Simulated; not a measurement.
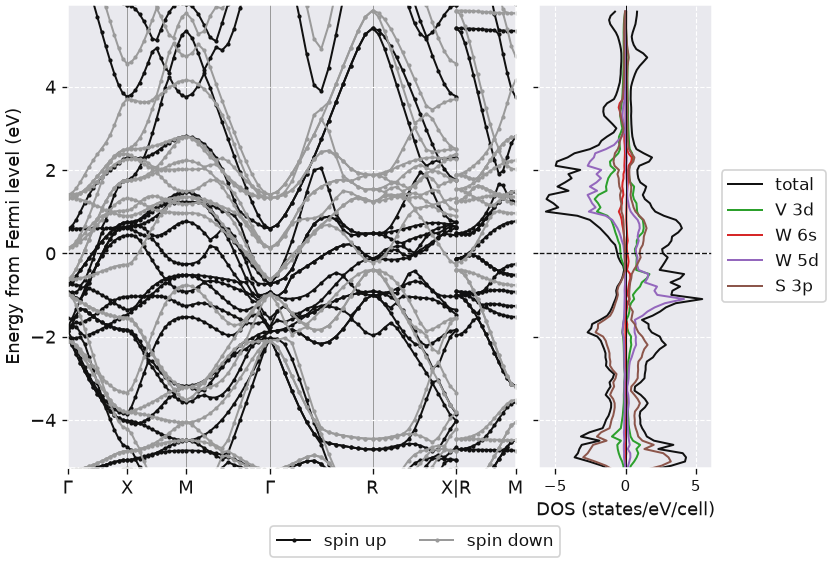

Write a caption that states what the plot shows.

Band structure and density of states of VWS₃, space group Pm-3m (No. 221), 5 atoms in the cell. Method: DFT PBE, scalar-relativistic, plane waves, PAW, spin-polarised, 8×8×8 k mesh, 420 eV cutoff, Gaussian smearing of 0.1 eV. Energies are counted from the Fermi level. The partial curves are projected on Löwdin-orthogonalised atomic shells. Spin-down states are drawn negative.

A metal: 6 spin-up and 3 spin-down bands cross the Fermi level along this path. Bands cross the Fermi level on every line of the path. At X the nearest levels lie 0.27 eV below and 0.43 eV above the Fermi level. The density of states at the Fermi level is about 3.4 per eV and cell (mean within 0.25 eV), or 0.68 per atom.

The structure is an invented one, so it need not be a known or stable phase. Spin-orbit coupling is left out, which matters for W.

Time and hardware: the run behind this (5 atoms in its input, 3 SCF iterations) took 2.5 min on one thread of Intel Xeon at 2.5 GHz (Skylake/Cascade Lake), with a peak memory of 0.55 GiB. The host was shared with other jobs. The program was a development build.
